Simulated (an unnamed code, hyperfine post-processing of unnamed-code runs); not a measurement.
# Reading the 31P spectrum of Na3FeP2O8

Calculated values: DFT, PBEsol+U, plane-wave PAW, default files (PAW set soft_2), collinear spin, scalar-relativistic (unnamed code), contact and point-dipole shifts scaled to 340 K with Θ = 0 K (a pure Curie law); spin-only moments, above the ordering temperature.

```
Fe P Na O
1.0
     4.60113   -2.54397    0.00000
     4.60113    2.54397    0.00000
    -0.49494    0.00000   14.06534
Fe P Na O
2 4 6 16
Cartesian
  -0.2475 0.0000 7.0327
  0.0000 0.0000 0.0000
  5.9549 0.1002 5.4637
  5.7074 -0.1002 12.4964
  2.9999 0.1002 1.5690
  2.7525 -0.1002 8.6016
  2.8627 0.2048 5.1471
  6.0921 0.2048 1.8856
  2.6152 -0.2048 12.1797
  5.8446 -0.2048 8.9183
  4.4774 -2.2871 3.5163
  4.2299 2.2871 10.5490
  5.9770 -0.5779 4.0976
  2.9778 -0.5779 2.9351
  2.7303 0.5779 9.9677
  5.7295 0.5779 11.1303
  5.1294 0.8797 13.5524
  3.3304 0.8797 7.5457
  3.5779 -0.8797 0.5130
  5.3769 -0.8797 6.5197
  4.8525 -1.4177 12.4600
  3.6074 -1.4177 8.6380
  3.8548 1.4177 1.6054
  5.0999 1.4177 5.4273
  7.1703 -0.5095 12.8854
  1.2896 -0.5095 8.2126
  1.5370 0.5095 1.1799
  7.4177 0.5095 5.8528
```

31P MAS at 11.7 T (201.8 MHz), 40 kHz, 340 K; contact and dipolar shift alone, no orbital or quadrupolar part; lines under 1.5 % of the strongest are left out. NMR lines, with heights relative to the strongest:

```
position (ppm)  intensity
       11108.2        6.7
       11306.4         29
       11504.5         50
       11702.7        100
       11900.9         88
       12099.1         17
       12297.2        3.5
```

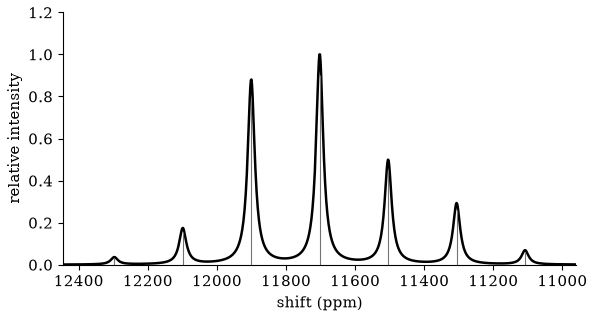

The NMR spectrum, broadened with Lorentzians of width 25 ppm; bars mark the lines.

**Question.** Which lines are isotropic ones rather than spinning sidebands, and which P atoms give them?

Sidebands are spaced by 198 ppm (the spinning rate over the resonance of 201.8 MHz). An isotropic line need not be the tallest: it is the area-weighted centre of its own family of sidebands, and the one that stays put when the rate is changed. Isotropic shifts: 11703 ppm for atom 3 and the 3 atoms equivalent to it (3 Fe through links of 129° (1), 143° (1) and 152° (1)), reduced anisotropy -524 ppm.

Run time: 9.3 s on 8 threads of AMD EPYC 9R45 (Zen 5), shared host (unnamed code, SCF and fields at the nuclei, PBEsol+U, spin-polarised, Na3FeP2O8, 28 atoms, k-mesh 5×5×2, cutoff 420 eV).

[Logs are printed without paths, hosts, clocks, repeated set-up lines and the standing remarks that a program may print on its own settings, such as how far it seeks lower states.]

[Hosts, paths, dates, database ids (printed as entryN), source tags and the programs' standing remarks are cut or masked in the printed files.]
